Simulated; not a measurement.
Run report: Ti₁₂S, geometry relaxation (part 1 of 2)

The run: geometry relaxation of Ti₁₂S (slab, 13 atoms in the cell). Method and program: DFT PBE, scalar-relativistic, plane waves, PAW, PAW set soft_1, no spin polarisation.

The structure derives from an entry of the Crystallography Open Database. The input holds or restrains some coordinates. Forces given for the steps count only the free coordinates. Figures and captions count atoms from 1; the log counts them from 0 in places.

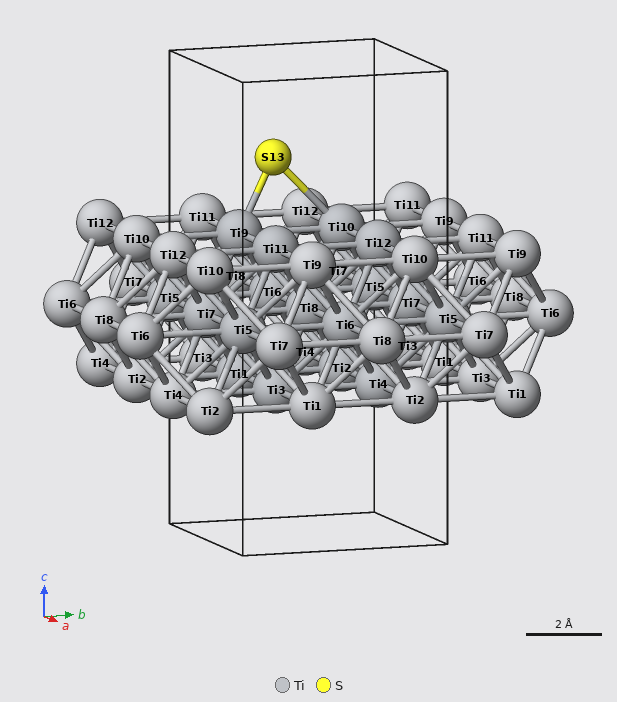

Fig. 1: The starting structure (ball-and-stick view of the cell of the calculation, with the vacuum cut short, seen slightly off an axis; neighbours outside the cell are drawn fainter; atoms are numbered from 1 in the order of the input). An atom can appear more than once, as a periodic image. Near neighbours in the periodic cell (some may lie outside the picture): Ti has 8 Ti at 2.80 to 2.91 Å; Ti has 12 Ti at 2.80 to 2.91 Å; Ti has 1 S at 2.22 to 2.79 Å and 8 Ti at 2.80 to 2.91 Å; S has 2 Ti at 2.22 to 2.79 Å.

Key numbers:

| quantity | value |
| --- | --- |
| outcome | converged under the restraints of the input |
| electrons treated | 150 |
| free energy | −30892.9548 eV |
| work function, top face | 4.88 eV |
| work function, bottom face | 3.81 eV |
| Fermi energy | 1.705 eV |
| gap on the k-point mesh | none (metallic) |
| final volume | 652.84 Å³ |
| work function (upper face) | 4.88 eV |
| largest force (length of the vector) at the end, held atoms and coordinates included | 1.279 eV/Å |
| hardware | 4 threads of Intel Xeon @ 2.50GHz (Skylake/Cascade Lake), 64 GiB of memory available, shared host |
| wall time | 50 s (CPU time 3.1 min) |
| peak memory | 1.6 GiB |

Remarks:

Notes on the run: the density in the vacuum is higher than it should be, so vacuum levels may be off.

The input:
```yaml
crystal:
  lattice:
    - [5.8150893848, 0.0, 0.0]
    - [0.0, 5.8150893848, 0.0]
    - [0.0, 0.0, 19.3059824399]
  atoms:
    - { symbol: Ti, position: [0.25, 0.25, 0.2071896632] }
    - { symbol: Ti, position: [0.25, 0.75, 0.2071896632] }
    - { symbol: Ti, position: [0.75, 0.25, 0.2071896632] }
    - { symbol: Ti, position: [0.75, 0.75, 0.2071896632] }
    - { symbol: Ti, position: [0.0, 0.0, 0.3057583539] }
    - { symbol: Ti, position: [0.0, 0.5, 0.3057583539] }
    - { symbol: Ti, position: [0.5, 0.0, 0.3057583539] }
    - { symbol: Ti, position: [0.5, 0.5, 0.3057583539] }
    - { symbol: Ti, position: [0.25, 0.25, 0.4043297182] }
    - { symbol: Ti, position: [0.25, 0.75, 0.4043297182] }
    - { symbol: Ti, position: [0.75, 0.25, 0.4043297182] }
    - { symbol: Ti, position: [0.75, 0.75, 0.4043297182] }
    - { symbol: S, position: [0.25, 0.4166666667, 0.5079409327] }
basis:
  ecutwfc: 420
kpoints:
  mp_grid: { grid: [5, 5, 1] }
hamiltonian:
  xc: pbe
  pseudopotentials: { kind: paw, paw: { folder: soft_1 } }
scf:
  occupations: { method: gaussian, width: 0.1 }
output:
  forces: true
  eigenvalues: true
relax:
  adjacent_minimum: "off"
  f_tol: 0.025
  max_steps: 16
  constraints:
    - { sites: [0, 1, 2, 3, 4, 5, 6, 7, 8, 9, 10, 11] }
    - { sites: [12], fix: xy }
efield:
  axis: 3
  dipole_correction: true
  ramp_width: 0.04
```

Launched with:
```bash
dft run input.yaml --threads 4 --pin off --max-ram 12288MiB --backend cpu --events-out ev --progress --plain --runs-dir out
```

Log:
```
Engine: dft, x86_64-unknown-linux-gnu
Pseudopotentials: kind: paw
Pseudopotential: Ti, paw, valence charge 12, recommended cutoff 420 eV (normal), [file]
Pseudopotential: S, paw, valence charge 6, recommended cutoff 420 eV (normal), [file]
Functional definition: PBE
  parameter kappa = 0.804
  parameter beta = 0.06672455060314922
  exchange = pbe_x(kappa = kappa, mu = beta*pi^2/3)
  correlation = pbe_c(beta = beta)
Crystal: 13 atoms, lattice volume = 652.837 Å³
Basis set: ecut = 420 eV, 12829 PW (Γ), exchange–correlation on 80×80×270 points (8 copies of the dense FFT grid, shifted against one another)
Bands: 90, of which v1, the nominal top of the filled ones, is band 75 counted from 1 (74 counted from 0)
Symmetry: 2 space group operations
Space group: Pm (ITA 6), of the structure as read, at distance tolerance 8.7e-5 Å
k-points: 9 of 25 (time reversal used)
Non-local potential: Ti, projectors of the file, l = 0: 3, l = 1: 2, l = 2: 3, l = 3: 1
Non-local potential: S, projectors of the file, l = 0: 2, l = 1: 2, l = 2: 1
PAW form: soft (Blöchl's): semilocal exchange-correlation on the pseudo side does not see the compensation charge
PAW one-centre angular grid: Ti, 590 points (default); XC on 64 Gauss nodes
PAW one-centre angular grid: S, 110 points (default); XC on 64 Gauss nodes
Initial density: superposition of atomic densities (neutral atoms: chi_scale 0, normalization atom)
Initial wavefunctions: pseudopotential atomic-orbital guess
Functional: x = pbe(κ = 0.804, μ = 0.2195149727645171), c = pbe(β = 0.06672455060314922)
SCF iter   1: F=—  HF=-30909.104793 eV  |F-HF|=—  |Δ(HF+E_count)|=         —  Δρ=6.21e-2  dr2=1.53e2  ethr=3.10e-3  p=0.000 e·Å  D=4.48e-7 V/Å  ΔV_dip=-0.00 eV  dr2_dipole=1.35e0  V_vac-E_F(+/−)=8.21/8.21 eV  ⟨swp⟩=9.7  Hψ=3935  notcnv=0
efield: sawtooth ramp at fractional position 0.8376 (placed from the atoms, in the widest stretch of the axis that holds none; the zero of the levels goes with the place), width 0.0400; the density the first Hamiltonian is built on has a dipole p = 0.000 e·Å; the dipole correction subtracts the counter field D = 4.48e-7 V/Å, which shifts the + side's vacuum level by -0.00 eV against the − side's; the planar-averaged density in the ramp window peaks in size at 3.9e-7 e/Å³
preconditioner: auto → LDOS  [metal: Δε(μ)=0.033 eV  Ē_g=3.232 eV  σ=0.100 eV  W_gap=0.18  n_scr=92 (ndim 8)  ℏωp=10.7 eV  f_vac=0.543  D(μ)=10.30/eV (n_scr^D=58)  β→1.0]
SCF iter   2: F=—  HF=-30917.399888 eV  |F-HF|=—  |Δ(HF+E_count)|=    8.30e0  Δρ=9.29e-2  dr2=4.42e2  ethr=3.10e-3  p=-0.822 e·Å  D=-2.28e-1 V/Å  ΔV_dip=4.40 eV  dr2_dipole=7.11e1  V_vac-E_F(+/−)=3.62/-0.78 eV  ⟨swp⟩=15.8  Hψ=5877  notcnv=0  defer=65  recentre
SCF iter   3: F=—  HF=-30894.404497 eV  |F-HF|=—  |Δ(HF+E_count)|=    2.30e1  Δρ=1.65e-2  dr2=1.43e1  ethr=3.10e-3  p=-0.197 e·Å  D=-5.46e-2 V/Å  ΔV_dip=1.05 eV  dr2_dipole=5.41e-1  V_vac-E_F(+/−)=6.34/5.30 eV  ⟨swp⟩=10.3  Hψ=3771  notcnv=0  defer=27
SCF iter   4: F=—  HF=-30893.018664 eV  |F-HF|=—  |Δ(HF+E_count)|=    1.39e0  Δρ=7.92e-3  dr2=4.14e0  ethr=3.10e-3  p=-0.153 e·Å  D=-4.25e-2 V/Å  ΔV_dip=0.82 eV  dr2_dipole=1.66e0  V_vac-E_F(+/−)=5.29/4.47 eV  ⟨swp⟩=6.3  Hψ=1476  notcnv=0  defer=28
SCF iter   5: F=—  HF=-30892.976389 eV  |F-HF|=—  |Δ(HF+E_count)|=   4.23e-2  Δρ=4.80e-3  dr2=1.29e0  ethr=2.76e-3  p=-0.186 e·Å  D=-5.14e-2 V/Å  ΔV_dip=0.99 eV  dr2_dipole=3.64e-1  V_vac-E_F(+/−)=4.87/3.88 eV  ⟨swp⟩=4.9  Hψ=1263  notcnv=0  defer=29
SCF iter   6: F=—  HF=-30892.936578 eV  |F-HF|=—  |Δ(HF+E_count)|=   3.98e-2  Δρ=1.56e-3  dr2=5.82e-2  ethr=8.59e-4  p=-0.186 e·Å  D=-5.16e-2 V/Å  ΔV_dip=1.00 eV  dr2_dipole=1.61e-2  V_vac-E_F(+/−)=4.88/3.89 eV  ⟨swp⟩=4.4  Hψ=1396  notcnv=0  defer=26
SCF iter   7: F=—  HF=-30892.950647 eV  |F-HF|=—  |Δ(HF+E_count)|=   1.41e-2  Δρ=9.14e-4  dr2=2.82e-2  ethr=3.88e-5  p=-0.170 e·Å  D=-4.71e-2 V/Å  ΔV_dip=0.91 eV  dr2_dipole=8.24e-3  V_vac-E_F(+/−)=4.93/4.02 eV  ⟨swp⟩=2.3  Hψ=1070  notcnv=0  defer=24
SCF iter   8: F=—  HF=-30892.952707 eV  |F-HF|=—  |Δ(HF+E_count)|=   2.06e-3  Δρ=5.57e-4  dr2=1.02e-2  ethr=1.88e-5  p=-0.175 e·Å  D=-4.84e-2 V/Å  ΔV_dip=0.93 eV  dr2_dipole=1.99e-4  V_vac-E_F(+/−)=4.94/4.00 eV  ⟨swp⟩=2.1  Hψ=1024  notcnv=0  defer=24
SCF iter   9: F=—  HF=-30892.953090 eV  |F-HF|=—  |Δ(HF+E_count)|=   3.83e-4  Δρ=3.26e-4  dr2=3.32e-3  ethr=6.77e-6  p=-0.185 e·Å  D=-5.14e-2 V/Å  ΔV_dip=0.99 eV  dr2_dipole=1.40e-4  V_vac-E_F(+/−)=4.91/3.92 eV  ⟨swp⟩=2.2  Hψ=959  notcnv=0  defer=24
SCF iter  10: F=—  HF=-30892.953610 eV  |F-HF|=—  |Δ(HF+E_count)|=   5.19e-4  Δρ=1.98e-4  dr2=7.25e-4  ethr=2.21e-6  p=-0.198 e·Å  D=-5.49e-2 V/Å  ΔV_dip=1.06 eV  dr2_dipole=3.04e-5  V_vac-E_F(+/−)=4.90/3.84 eV  ⟨swp⟩=2.1  Hψ=1046  notcnv=0  defer=24
SCF iter  11: F=—  HF=-30892.953659 eV  |F-HF|=—  |Δ(HF+E_count)|=   4.96e-5  Δρ=7.36e-5  dr2=1.02e-4  ethr=4.84e-7  p=-0.203 e·Å  D=-5.62e-2 V/Å  ΔV_dip=1.09 eV  dr2_dipole=2.92e-5  V_vac-E_F(+/−)=4.91/3.82 eV  ⟨swp⟩=2.6  Hψ=1093  notcnv=0  defer=24
SCF iter  12: F=-30892.953705 eV  HF=-30892.953693 eV  |F-HF|=1.19e-5  |Δ(HF+E_count)|=   3.37e-5  Δρ=2.91e-5  dr2=9.66e-6  ethr=1.04e-8  p=-0.204 e·Å  D=-5.67e-2 V/Å  ΔV_dip=1.09 eV  dr2_dipole=1.12e-7  V_vac-E_F(+/−)=4.91/3.81 eV  ⟨swp⟩=24.7  Hψ=5526  notcnv=0
WARN: efield: at this solve's end the planar-averaged density reaches 1.08e-5 e/Å³ inside the ramp window [0.7858, 0.9294] (bound 1e-5 e/Å³); the window's nearer edge stands 5.36 Å from this solve's nearest atom along the axis. Its work functions, free energy, forces, stress, dipole, levels and responses can be off, and this figure does not tell by how much. A short vacuum, a low `basis.ecutwfc` or `basis.ecutrho_ratio` and negative occupations (`scf.occupations.method`) can put density there. See the manual's quickstart, § The vacuum guard
SCF 1 converged in 12 iterations: F = -30892.953705 eV  dr2 = 9.66e-6
  greatest PAW one-centre occupation: 0.999 electrons in one spin orbital (limit 2), on the Ti atom at site 6 (counted from 0), in its partial waves of l = 0
relax step   1: F+E_penalty+E_count = -30892.95370486 eV  Δ(F+E_penalty+E_count) = +0.000e0 eV  max|allowed force component| = 1.717e-1 eV/Å  Δτ_max = 0.0000 Å  (12 SCF iters, dr2 threshold 1.56e-5 eV, accepted)
Initial density: handed on by an earlier stage of this run
Initial wavefunctions: those handed on with the density
iter 1 solved again at ethr=1.35e-6 eV; its pass at ethr=3.10e-3 eV (dr2=2.03e-3 eV) is discarded
SCF iter   1: F=—  HF=-30892.954833 eV  |F-HF|=—  |Δ(HF+E_count)|=         —  Δρ=3.62e-4  dr2=2.12e-3  ethr=1.35e-6  p=-0.204 e·Å  D=-5.67e-2 V/Å  ΔV_dip=1.09 eV  dr2_dipole=8.70e-5  V_vac-E_F(+/−)=4.91/3.81 eV  ⟨swp⟩=2.0  Hψ=2170  notcnv=0
efield: sawtooth ramp at fractional position 0.8376 (handed on by an earlier solve), width 0.0400; the density the first Hamiltonian is built on has a dipole p = -0.204 e·Å; the dipole correction subtracts the counter field D = -5.67e-2 V/Å, which shifts the + side's vacuum level by +1.09 eV against the − side's; the planar-averaged density in the ramp window peaks in size at 8.8e-6 e/Å³
preconditioner: auto → LDOS  [metal: Δε(μ)=0.003 eV  Ē_g=2.706 eV  σ=0.100 eV  W_gap=0.02  n_scr=92 (ndim 8)  ℏωp=10.7 eV  f_vac=0.563  D(μ)=29.15/eV (n_scr^D=260)  β→1.0]
SCF iter   2: F=—  HF=-30892.954669 eV  |F-HF|=—  |Δ(HF+E_count)|=   1.64e-4  Δρ=2.24e-4  dr2=6.71e-4  ethr=1.35e-6  p=-0.199 e·Å  D=-5.52e-2 V/Å  ΔV_dip=1.06 eV  dr2_dipole=4.07e-6  V_vac-E_F(+/−)=4.88/3.81 eV  ⟨swp⟩=2.9  Hψ=1062  notcnv=0
SCF iter   3: F=—  HF=-30892.954831 eV  |F-HF|=—  |Δ(HF+E_count)|=   1.62e-4  Δρ=5.57e-5  dr2=4.50e-5  ethr=4.47e-7  p=-0.201 e·Å  D=-5.57e-2 V/Å  ΔV_dip=1.07 eV  dr2_dipole=5.29e-7  V_vac-E_F(+/−)=4.89/3.81 eV  ⟨swp⟩=3.0  Hψ=1103  notcnv=0
SCF iter   4: F=—  HF=-30892.954828 eV  |F-HF|=—  |Δ(HF+E_count)|=   3.54e-6  Δρ=1.24e-5  dr2=1.98e-6  ethr=3.00e-8  p=-0.200 e·Å  D=-5.55e-2 V/Å  ΔV_dip=1.07 eV  dr2_dipole=4.02e-11  V_vac-E_F(+/−)=4.88/3.81 eV  ⟨swp⟩=3.0  Hψ=1147  notcnv=0
SCF iter   5: F=-30892.954829 eV  HF=-30892.954829 eV  |F-HF|=1.13e-7  |Δ(HF+E_count)|=   1.24e-6  Δρ=7.44e-6  dr2=6.13e-7  ethr=1.23e-9  p=-0.200 e·Å  D=-5.55e-2 V/Å  ΔV_dip=1.07 eV  dr2_dipole=6.30e-9  V_vac-E_F(+/−)=4.88/3.81 eV  ⟨swp⟩=13.3  Hψ=3346  notcnv=0
WARN: efield: at this solve's end the planar-averaged density reaches 1.10e-5 e/Å³ inside the ramp window [0.7858, 0.9294] (bound 1e-5 e/Å³); the window's nearer edge stands 5.36 Å from this solve's nearest atom along the axis. Its work functions, free energy, forces, stress, dipole, levels and responses can be off, and this figure does not tell by how much. A short vacuum, a low `basis.ecutwfc` or `basis.ecutrho_ratio` and negative occupations (`scf.occupations.method`) can put density there. See the manual's quickstart, § The vacuum guard
SCF 2 converged in 5 iterations: F = -30892.954829 eV  dr2 = 6.13e-7
relax step   2: F+E_penalty+E_count = -30892.95482909 eV  Δ(F+E_penalty+E_count) = -1.124e-3 eV  max|allowed force component| = 1.766e-2 eV/Å  Δτ_max = 0.0118 Å  (5 SCF iters, dr2 threshold 1.84e-6 eV, accepted)
iter 1 solved again at ethr=4.35e-10 eV; its pass at ethr=3.10e-3 eV (dr2=6.52e-7 eV) is discarded
SCF iter   1: F=—  HF=-30892.954434 eV  |F-HF|=—  |Δ(HF+E_count)|=         —  Δρ=7.53e-6  dr2=6.53e-7  ethr=4.35e-10  p=-0.200 e·Å  D=-5.55e-2 V/Å  ΔV_dip=1.07 eV  dr2_dipole=1.56e-8  V_vac-E_F(+/−)=4.88/3.81 eV  ⟨swp⟩=1.0  Hψ=1944  notcnv=0
efield: sawtooth ramp at fractional position 0.8376 (handed on by an earlier solve), width 0.0400; the density the first Hamiltonian is built on has a dipole p = -0.200 e·Å; the dipole correction subtracts the counter field D = -5.55e-2 V/Å, which shifts the + side's vacuum level by +1.07 eV against the − side's; the planar-averaged density in the ramp window peaks in size at 1.1e-5 e/Å³
preconditioner: auto → LDOS  [metal: Δε(μ)=0.003 eV  Ē_g=2.708 eV  σ=0.100 eV  W_gap=0.02  n_scr=92 (ndim 8)  ℏωp=10.7 eV  f_vac=0.563  D(μ)=29.15/eV (n_scr^D=260)  β→1.0]
SCF iter   2: F=—  HF=-30892.954829 eV  |F-HF|=—  |Δ(HF+E_count)|=   3.95e-4  Δρ=6.58e-6  dr2=4.33e-7  ethr=4.35e-10  p=-0.200 e·Å  D=-5.55e-2 V/Å  ΔV_dip=1.07 eV  dr2_dipole=8.61e-9  V_vac-E_F(+/−)=4.88/3.81 eV  ⟨swp⟩=2.7  Hψ=1383  notcnv=0
SCF iter   3: F=-30892.954829 eV  HF=-30892.954829 eV  |F-HF|=4.18e-8  |Δ(HF+E_count)|=   2.85e-8  Δρ=2.49e-6  dr2=8.25e-8  ethr=6.67e-11  p=-0.200 e·Å  D=-5.55e-2 V/Å  ΔV_dip=1.07 eV  dr2_dipole=7.92e-9  V_vac-E_F(+/−)=4.88/3.81 eV  ⟨swp⟩=3.3  Hψ=2943  notcnv=0
WARN: efield: at this solve's end the planar-averaged density reaches 1.10e-5 e/Å³ inside the ramp window [0.7858, 0.9294] (bound 1e-5 e/Å³); the window's nearer edge stands 5.36 Å from this solve's nearest atom along the axis. Its work functions, free energy, forces, stress, dipole, levels and responses can be off, and this figure does not tell by how much. A short vacuum, a low `basis.ecutwfc` or `basis.ecutrho_ratio` and negative occupations (`scf.occupations.method`) can put density there. See the manual's quickstart, § The vacuum guard
SCF 3 converged in 3 iterations: F = -30892.954829 eV  dr2 = 8.25e-8
relax step   3: F+E_penalty+E_count = -30892.95482947 eV  Δ(F+E_penalty+E_count) = -3.839e-7 eV  max|allowed force component| = 1.758e-2 eV/Å  Δτ_max = 0.0000 Å  (3 SCF iters, accepted)
```

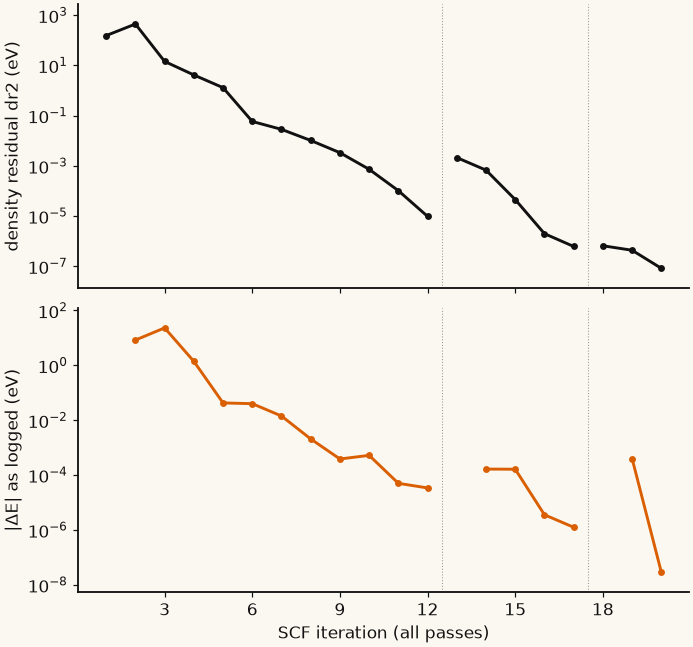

Fig. 2: Convergence of the self-consistent field: density residual dr2 and size of the energy change against the SCF iteration. The dotted lines part the SCF passes of the relaxation: geometry steps, rejected trials and re-solves on a re-selected basis. The passes take 12, 5 and 3 iterations.
